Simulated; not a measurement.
# Single-point calculation of Ti₃Al

The run: single-point calculation of Ti₃Al (4 atoms in the cell). Method and program: DFT PBEsol, scalar-relativistic, plane waves, PAW, spin-polarised.

The structure derives from a Materials Project entry. Figures and captions count atoms from 1; the log counts them from 0 in places.

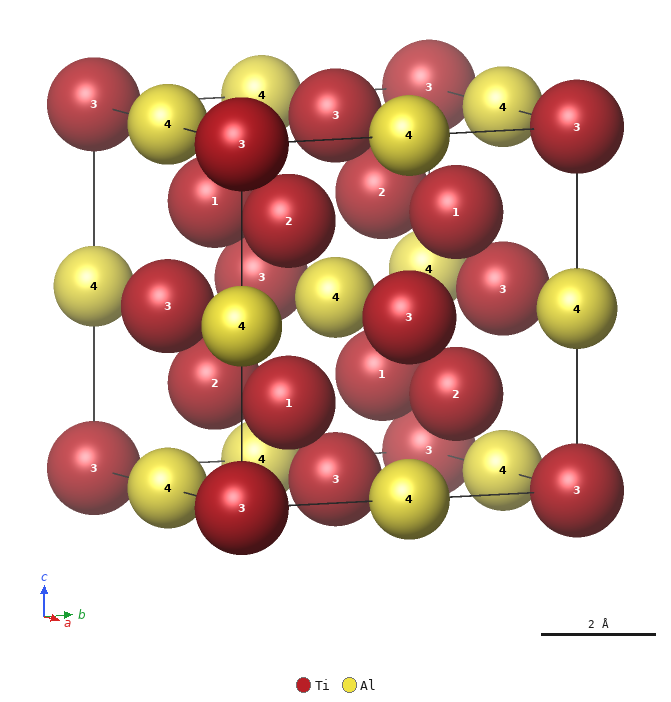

Figure 1. The structure (spheres-only view of the cell 4 times as large as that of the calculation, set on its symmetry axes, seen slightly off an axis; atoms are numbered from 1 in the order of the input). An atom can appear more than once, as a periodic image.

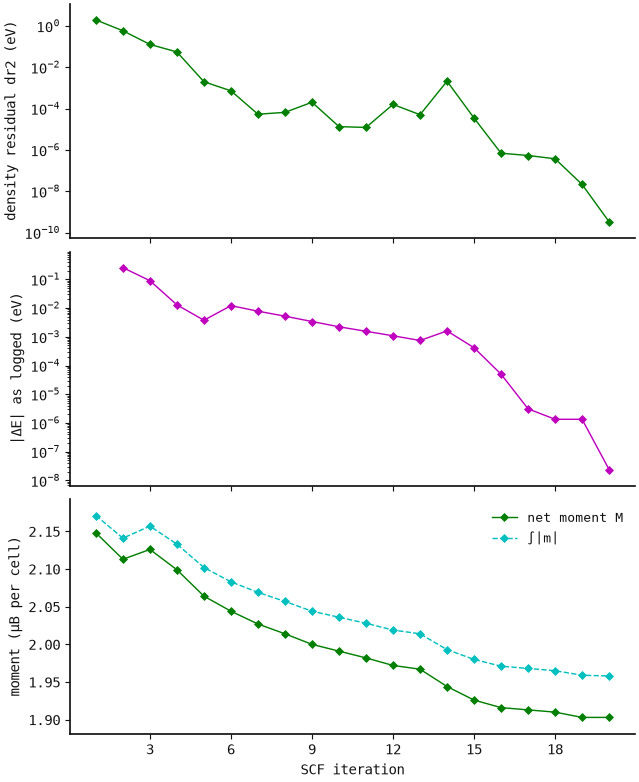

Figure 2. Convergence of the self-consistent field: density residual dr2, size of the energy change and magnetic moment against the SCF iteration. The residual falls unevenly and jumps up by a factor of two or more 3 times on the way down. The net moment goes from 2.1 to 1.9 μB per cell.

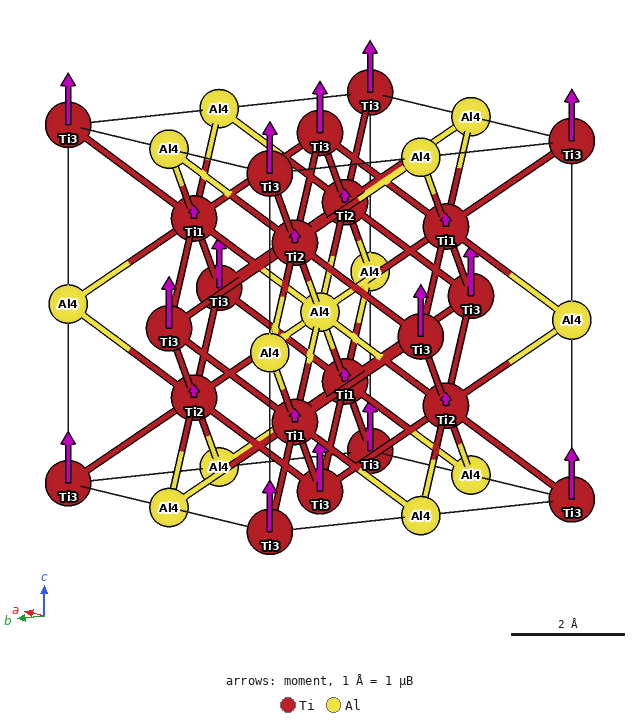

Figure 3. Magnetic moments of the sites as pink arrows (ball-and-stick view of the cell 4 times as large as that of the calculation, set on its symmetry axes, seen at an oblique angle; atoms are numbered from 1 in the order of the input); small moments hardly show. The run is collinear, so the axis drawn is arbitrary. Site moments: Ti3 (0.95 μB); Ti1, Ti2 (0.26 μB). They are counted near the atoms and needn't add up to the moment of the cell.

These pictures come from the run below.

Input file
```yaml
crystal:
  lattice:
    - [0.0, 3.231781, 3.231781]
    - [3.231781, 0.0, 3.231781]
    - [3.231781, 3.231781, 0.0]
  atoms:
    - { symbol: Ti, position: [0.75, 0.75, 0.75], spin: 1.0 }
    - { symbol: Ti, position: [0.25, 0.25, 0.25], spin: 1.0 }
    - { symbol: Ti, position: [0.0, 0.0, 0.0], spin: 1.0 }
    - { symbol: Al, position: [0.5, 0.5, 0.5] }
basis:
  ecutwfc: 420
kpoints:
  mp_grid: { grid: [6, 6, 6] }
hamiltonian:
  xc: pbesol
scf:
  occupations: { method: gaussian, width: 0.1 }
  lower_state_search: "off"
output:
  forces: true
  stress: true
  eigenvalues: true
  populations: true
magnetization:
  spin_polarized: true
```

Command:
```bash
dft run input.yaml --threads 2 --pin off --max-ram 5120MiB --backend cpu --events-out ev --progress --plain --runs-dir out
```

Output
```
Engine: dft, aarch64-unknown-linux-gnu
Pseudopotentials: kind: paw
Pseudopotential: Ti, paw, valence charge 12, recommended cutoff 420 eV (normal), Ti.paw
Pseudopotential: Al, paw, valence charge 3, recommended cutoff 420 eV (normal), Al.paw
Functional definition: PBEsol
  exchange = pbesol_x
  correlation = pbesol_c
Crystal: 4 atoms, lattice volume = 67.508 Å³
Basis set: ecut = 420 eV, 1363 PW (Γ), exchange–correlation on 64×64×64 points (8 copies of the dense FFT grid, shifted against one another)
Bands: 26, of which v1, the nominal top of the filled ones, is band 20 counted from 1 (19 counted from 0)
Symmetry: 48 space group operations
Space group: Fm-3m (ITA 225), of the structure as read, at distance tolerance 4.1e-5 Å
Magnetic group: BNS 225.116 (UNI 1618), of the structure as read, at distance tolerance 4.1e-5 Å
k-points: 16 of 216
Non-local potential: Ti, projectors of the file, l = 0: 3, l = 1: 2, l = 2: 3, l = 3: 1
Non-local potential: Al, projectors of the file, l = 0: 2, l = 1: 2, l = 2: 1
PAW form: soft (Blöchl's): semilocal exchange-correlation on the pseudo side does not see the compensation charge
PAW frozen core: Ti, regenerated for the run's functional, and the local potential with it (the file was generated under x = pbe(κ = 0.804, μ = 0.2195149727645171), c = pbe(β = 0.06672455060314922))
PAW frozen core: Al, regenerated for the run's functional, and the local potential with it (the file was generated under x = pbe(κ = 0.804, μ = 0.2195149727645171), c = pbe(β = 0.06672455060314922))
PAW one-centre angular grid: Ti, 590 points (default); XC on 64 Gauss nodes
PAW one-centre angular grid: Al, 110 points (default); XC on 64 Gauss nodes
Initial density: superposition of atomic densities (chi_scale 0.1, normalization cell)
Starting moments: Σ|m| = 3 μB on 3 of 4 sites
Initial wavefunctions: pseudopotential atomic-orbital guess
Functional: x = pbesol(κ = 0.804, μ = 0.12345679012345678), c = pbesol(β = 0.046)
SCF iter   1: F=—  HF=-7947.130126 eV  |F-HF|=—  |Δ(HF+E_count)|=         —  Δρ=5.63e-2 (↑5.63e-2 ↓1.60e-2)  dr2=1.94e0  dr2_m=6.72e-1  M=2.148 μB ∫|m|=2.171 μB  β_m=0.30  ethr=3.10e-3  ⟨swp⟩=5.0  Hψ=3134  notcnv=0
preconditioner: auto → Kerker (q_TF=auto, 2.490 Å⁻¹)  [metal: Δε(μ)=0.051 eV  Ē_g=3.727 eV  σ=0.100 eV  W_gap=0.28  n_scr=14 (ndim 8)  ℏωp=17.5 eV  f_vac=0.000  D(μ)=7.32/eV (n_scr^D=112)]
spin=Collinear: Kerker preconditioning applied to the charge; magnetization (m = ρ↑ − ρ↓) channel mixes plain (no charge-response kernel on spin).
SCF iter   2: F=—  HF=-7946.874399 eV  |F-HF|=—  |Δ(HF+E_count)|=   2.56e-1  Δρ=3.51e-2 (↑3.51e-2 ↓1.65e-2)  dr2=5.80e-1  dr2_m=3.42e-1  M=2.113 μB ∫|m|=2.141 μB  β_m=0.30  ethr=3.10e-3  ⟨swp⟩=2.1  Hψ=1342  notcnv=0  defer=36
SCF iter   3: F=—  HF=-7946.784331 eV  |F-HF|=—  |Δ(HF+E_count)|=   9.01e-2  Δρ=1.98e-2 (↑1.98e-2 ↓1.60e-2)  dr2=1.27e-1  dr2_m=1.75e-1  M=2.126 μB ∫|m|=2.157 μB  β_m=0.30  ethr=1.49e-3  ⟨swp⟩=2.3  Hψ=1256  notcnv=0  defer=36
SCF iter   4: F=—  HF=-7946.797343 eV  |F-HF|=—  |Δ(HF+E_count)|=   1.30e-2  Δρ=1.42e-2 (↑1.23e-2 ↓1.42e-2)  dr2=5.48e-2  dr2_m=9.85e-2  M=2.099 μB ∫|m|=2.133 μB  β_m=0.30  ethr=3.27e-4  ⟨swp⟩=1.6  Hψ=1040  notcnv=0  defer=35
SCF iter   5: F=—  HF=-7946.801125 eV  |F-HF|=—  |Δ(HF+E_count)|=   3.78e-3  Δρ=1.06e-2 (↑1.06e-2 ↓9.25e-3)  dr2=1.98e-3  dr2_m=6.02e-2  M=2.064 μB ∫|m|=2.102 μB  β_m=0.30  ethr=1.40e-4  ⟨swp⟩=2.5  Hψ=1440  notcnv=0  defer=35
SCF iter   6: F=—  HF=-7946.813309 eV  |F-HF|=—  |Δ(HF+E_count)|=   1.22e-2  Δρ=7.70e-3 (↑7.70e-3 ↓7.69e-3)  dr2=7.22e-4  dr2_m=3.63e-2  M=2.044 μB ∫|m|=2.083 μB  β_m=0.30  ethr=5.07e-6  ⟨swp⟩=2.5  Hψ=1726  notcnv=0  defer=33
SCF iter   7: F=—  HF=-7946.821133 eV  |F-HF|=—  |Δ(HF+E_count)|=   7.82e-3  Δρ=6.08e-3 (↑6.08e-3 ↓6.01e-3)  dr2=5.33e-5  dr2_m=2.26e-2  M=2.027 μB ∫|m|=2.069 μB  β_m=0.30  ethr=1.85e-6  ⟨swp⟩=2.0  Hψ=1476  notcnv=0  defer=33
SCF iter   8: F=—  HF=-7946.826371 eV  |F-HF|=—  |Δ(HF+E_count)|=   5.24e-3  Δρ=4.90e-3 (↑4.90e-3 ↓4.76e-3)  dr2=6.55e-5  dr2_m=1.44e-2  M=2.014 μB ∫|m|=2.057 μB  β_m=0.30  ethr=1.37e-7  ⟨swp⟩=2.3  Hψ=1455  notcnv=0  defer=33
SCF iter   9: F=—  HF=-7946.829789 eV  |F-HF|=—  |Δ(HF+E_count)|=   3.42e-3  Δρ=4.03e-3 (↑3.70e-3 ↓4.03e-3)  dr2=2.03e-4  dr2_m=9.24e-3  M=2.000 μB ∫|m|=2.044 μB  β_m=0.30  ethr=1.37e-7  ⟨swp⟩=2.5  Hψ=1468  notcnv=0  defer=33
SCF iter  10: F=—  HF=-7946.832032 eV  |F-HF|=—  |Δ(HF+E_count)|=   2.24e-3  Δρ=3.20e-3 (↑3.20e-3 ↓3.15e-3)  dr2=1.34e-5  dr2_m=6.22e-3  M=1.991 μB ∫|m|=2.036 μB  β_m=0.30  ethr=1.37e-7  ⟨swp⟩=2.0  Hψ=1420  notcnv=0  defer=33
SCF iter  11: F=—  HF=-7946.833590 eV  |F-HF|=—  |Δ(HF+E_count)|=   1.56e-3  Δρ=2.64e-3 (↑2.64e-3 ↓2.57e-3)  dr2=1.22e-5  dr2_m=4.20e-3  M=1.982 μB ∫|m|=2.028 μB  β_m=0.30  ethr=3.44e-8  ⟨swp⟩=2.6  Hψ=1488  notcnv=0  defer=33
SCF iter  12: F=—  HF=-7946.834679 eV  |F-HF|=—  |Δ(HF+E_count)|=   1.09e-3  Δρ=2.26e-3 (↑2.01e-3 ↓2.26e-3)  dr2=1.59e-4  dr2_m=2.81e-3  M=1.972 μB ∫|m|=2.019 μB  β_m=0.30  ethr=3.14e-8  ⟨swp⟩=2.5  Hψ=1493  notcnv=0  defer=33
Mixer restart at iter 12: flushing history
spin-set hold released at iteration 12 (site moments contracting): the magnetisation degrees of freedom join the quasi-Newton model from the next iteration; the mixer history was flushed
SCF iter  13: F=—  HF=-7946.835426 eV  |F-HF|=—  |Δ(HF+E_count)|=   7.47e-4  Δρ=1.91e-3 (↑1.91e-3 ↓1.73e-3)  dr2=5.04e-5  dr2_m=2.05e-3  M=1.967 μB ∫|m|=2.014 μB  β_m=0.65  ethr=3.14e-8  ⟨swp⟩=2.4  Hψ=1445  notcnv=0  defer=33
SCF iter  14: F=—  HF=-7946.837041 eV  |F-HF|=—  |Δ(HF+E_count)|=   1.61e-3  Δρ=1.43e-3 (↑5.49e-4 ↓1.43e-3)  dr2=2.11e-3  dr2_m=4.27e-4  M=1.944 μB ∫|m|=1.993 μB  β_m=0.72  ethr=3.14e-8  ⟨swp⟩=2.8  Hψ=1587  notcnv=0  defer=33
SCF iter  15: F=—  HF=-7946.837459 eV  |F-HF|=—  |Δ(HF+E_count)|=   4.18e-4  Δρ=3.11e-4 (↑3.11e-4 ↓1.91e-4)  dr2=3.46e-5  dr2_m=3.58e-5  M=1.926 μB ∫|m|=1.980 μB  β_m=0.86  ethr=3.14e-8  ⟨swp⟩=3.0  Hψ=1650  notcnv=0  defer=34
SCF iter  16: F=—  HF=-7946.837509 eV  |F-HF|=—  |Δ(HF+E_count)|=   5.02e-5  Δρ=4.98e-5 (↑4.67e-5 ↓4.98e-5)  dr2=6.92e-7  dr2_m=1.29e-6  M=1.916 μB ∫|m|=1.971 μB  β_m=0.93  ethr=3.14e-8  ⟨swp⟩=2.0  Hψ=1375  notcnv=0  defer=34
SCF iter  17: F=—  HF=-7946.837512 eV  |F-HF|=—  |Δ(HF+E_count)|=   3.12e-6  Δρ=4.11e-5 (↑3.43e-5 ↓4.11e-5)  dr2=5.36e-7  dr2_m=8.00e-7  M=1.913 μB ∫|m|=1.968 μB  β_m=0.96  ethr=1.77e-9  ⟨swp⟩=2.0  Hψ=1400  notcnv=0  defer=34
SCF iter  18: F=—  HF=-7946.837514 eV  |F-HF|=—  |Δ(HF+E_count)|=   1.35e-6  Δρ=3.70e-5 (↑3.70e-5 ↓2.27e-5)  dr2=3.73e-7  dr2_m=5.12e-7  M=1.910 μB ∫|m|=1.965 μB  β_m=0.98  ethr=1.37e-9  ⟨swp⟩=2.0  Hψ=1336  notcnv=0  defer=34
iter 19 did not close the SCF: its close was put off for a magnetic moment that had not settled (scf_convergence_deferred on its scf_iter line)
SCF iter  19: F=-7946.837515 eV  HF=-7946.837515 eV  |F-HF|=4.79e-9  |Δ(HF+E_count)|=   1.35e-6  Δρ=5.54e-6 (↑3.98e-6 ↓5.54e-6)  dr2=2.13e-8  dr2_m=1.00e-8  M=1.903 μB ∫|m|=1.959 μB  β_m=0.99  ethr=2.56e-10  ⟨swp⟩=6.2  Hψ=3626  notcnv=0
SCF iter  20: F=-7946.837515 eV  HF=-7946.837515 eV  |F-HF|=3.20e-10  |Δ(HF+E_count)|=   2.41e-8  Δρ=9.04e-7 (↑7.56e-7 ↓9.04e-7)  dr2=3.33e-10  dr2_m=3.82e-10  M=1.903 μB ∫|m|=1.958 μB  ethr=5.45e-11  ⟨swp⟩=2.0  Hψ=2443  notcnv=0
the search or the solves at the SCF's close seem to have found levels that the self-consistency loop had missed (the run counts 1). By its estimate they hold under 1e-12 electrons; where the run keeps them, the occupations were computed again with them
SCF 1 converged in 20 iterations: F = -7946.837515 eV  dr2 = 3.33e-10
  greatest PAW one-centre occupation: 0.999 electrons in one spin orbital (limit 2), on the Ti atom at site 2 (counted from 0), in its partial waves of l = 0
SCF converged after 20 iterations
Magnetization: 1.9031 μB (20.4515 up, 18.5485 down)
Absolute magnetization: 1.9582 μB (∫|ρ↑−ρ↓|, with the PAW one-centre terms)
Spin contamination: 0.0677 ħ² per cell (⟨S²⟩ above its minimum at these occupations)
Per-site moments (μB) at R_I (Å): [(0.2586528959907642, 1.1545068337554991), (0.258652895990764, 1.1545068337554991), (0.9533590071214256, 1.1545068337554991), (-0.023206215462252502, 1.1545068337554991)]
Free energy (F): -7946.837515 eV
Harris-Foulkes:  -7946.837515 eV  (|F-HF|=3.20e-10)
Internal energy: -7946.806669 eV  (E = F + TS)
E sigma→0 (E₀):  -7946.822092 eV
Entropy (-TS):   -0.030846 eV (-7.712 meV/atom)
Fermi energy:    11.841835 eV
--- Per-component energies (eV) ---
  E_band       = -491.931673
  E_kinetic    = 840.550974
  E_local      = -2823.110755  (includes V_loc(G=0)·N_el)
  E_nonlocal   = 40.224722
  E_hartree    = 1180.361256
  E_xc         = -329.552740
  E_vxc        = -393.727696  (∫ρ·V_xc dr)
  E_paw        = -3523.321875  (= ΣΔE_a)
  E_vpaw       = -516.591796  (= ΣTr[D̂ρ^β])
  E_aug_tail   = 0.000351  (compensation charges beyond the density's cutoff)
  E_ewald      = -3332.395894
  E_core_change = 0.437292  (= ΣΔE_core)
  E_smearing   = -0.030846  (= −TS)
  E_closure    = 0.000000  (closes the sum)
  Σ components = -7946.837515   (vs F -7946.837515, Δ=0.00e0)
--- Forces (eV/Å), atoms counted from 1 ---
  atom   1  Ti     0.00000000    -0.00000000     0.00000000
  atom   2  Ti    -0.00000000    -0.00000000     0.00000000
  atom   3  Ti    -0.00000000     0.00000000    -0.00000000
  atom   4  Al     0.00000000    -0.00000000     0.00000000
  max |Σ_I F_I| component: 3.24e-17 eV/Å
--- Stress (GPa, compression-positive) ---
       -3.962597      -0.000000       0.000000
        0.000000      -3.962597       0.000000
        0.000000      -0.000000      -3.962597
  P = ⅓ Tr σ = -3.9626 GPa (-39.626 kbar)
--- Band table (eV; the first three rows and the last of 32) ---
  k-point 0 ↑: bands = ["-44.6642", "-44.5666", "-44.4677", "-21.1093", "-21.1093", "-21.1093", "-21.0206", "-21.0206", "-21.0206", "-20.7410", "-20.7410", "-20.7410", "4.2444", "10.0305", "10.0305", "10.0305", "10.0888", "10.0888", "11.4978", "11.4978", "11.4978", "13.9560", "13.9560", "13.9560", "14.6062", "14.6062"]
  k-point 1 ↑: bands = ["-44.6543", "-44.5689", "-44.4754", "-21.1406", "-21.1327", "-21.1327", "-21.0007", "-21.0007", "-20.9677", "-20.7652", "-20.7376", "-20.7376", "4.5674", "9.6435", "9.8303", "9.8303", "10.5494", "10.5494", "11.2977", "11.4564", "11.4564", "13.5164", "13.6469", "13.6469", "14.5456", "14.5456"]
  k-point 2 ↑: bands = ["-44.6296", "-44.5759", "-44.4934", "-21.1649", "-21.1649", "-21.1480", "-20.9765", "-20.9765", "-20.9426", "-20.7881", "-20.7300", "-20.7300", "5.4509", "8.5838", "9.8371", "9.8371", "11.0223", "11.0844", "11.0844", "11.4687", "11.4687", "12.9683", "13.0453", "13.0453", "14.4874", "14.4874"]
  k-point 15 ↓: bands = ["-44.3749", "-44.3689", "-43.7035", "-20.9092", "-20.8525", "-20.8286", "-20.7446", "-20.6809", "-20.6744", "-20.0772", "-20.0333", "-20.0161", "6.8203", "8.6179", "9.4753", "9.9945", "11.0481", "11.6846", "11.7421", "12.2766", "12.4665", "12.8878", "12.9596", "13.7419", "14.1260", "14.7121"]
--- Löwdin populations: 4 sites ---
  site symbol       q [e]    m [muB]
     0     Ti     11.5502     0.3055
     1     Ti     11.5502     0.3055
     2     Ti     11.7125     1.2283
     3     Al      3.8701    -0.0206
  spilling = 0.008130 (of n_electrons = 39.000000)
```

File populations.tsv
```
# site	symbol	l	j	q_up	q_dn
# orbitals = lowdin
# n_electrons = 39.000000
# spilling = 0.008130
0	Ti	0_3S	-	0.945963	0.945811
0	Ti	0_4S	-	0.342740	0.332434
0	Ti	1_3P	-	2.994679	2.991359
0	Ti	2_3D	-	1.644443	1.352757
1	Ti	0_3S	-	0.945963	0.945811
1	Ti	0_4S	-	0.342740	0.332434
1	Ti	1_3P	-	2.994679	2.991359
1	Ti	2_3D	-	1.644443	1.352757
2	Ti	0_3S	-	0.953154	0.953903
2	Ti	0_4S	-	0.415046	0.392927
2	Ti	1_3P	-	2.992186	2.990133
2	Ti	2_3D	-	2.110014	0.905126
3	Al	0_3S	-	0.527184	0.534662
3	Al	1_3P	-	1.397578	1.410654
```

Key numbers

| quantity | value |
| --- | --- |
| outcome | converged |
| space group (tolerance 0.01 Å) | Fm-3m (225) |
| electrons treated | 39 |
| free energy | −7946.8375 eV |
| Fermi energy | 11.842 eV |
| gap on the k-point mesh | none (metallic) |
| net moment of the cell | 1.90 μB |
| integrated absolute moment | 1.96 μB |
| pressure | −3.96 GPa |
| largest force (length of the vector) | under 0.001 eV/Å |
| hardware | 2 threads of Arm Neoverse V1, 24 GiB of memory available, shared host |
| wall time | 4.5 s (CPU time 8.5 s) |
| peak memory | 0.35 GiB |
